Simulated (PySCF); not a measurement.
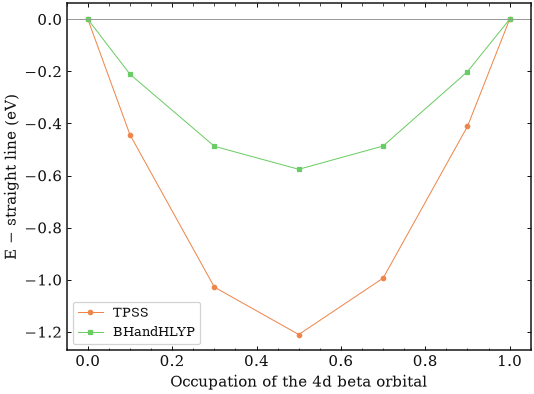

One 4d beta orbital of Ru⁺ ([Kr] 4d⁷) is emptied in steps. The plot gives the energy less the straight line between the integer ends. PySCF, jorge-DZP-DKH, spin-free X2C-1e, unrestricted single determinants, no spin-orbit coupling.

Describe the curvature of each method.

TPSS: convex (delocalisation error), largest departure −1.2 eV, removal energy 15.30 eV; BHandHLYP: convex (delocalisation error), largest departure −0.58 eV, removal energy 15.00 eV. The NIST semi-empirical removal energy is 16.76 eV. The exact energy is a straight line between whole electron numbers.

Run times: of two timed runs behind this, the shorter took 12 s of wall time and the longer 19 s, on one thread of Arm Neoverse V1. The hosts were shared with other jobs.
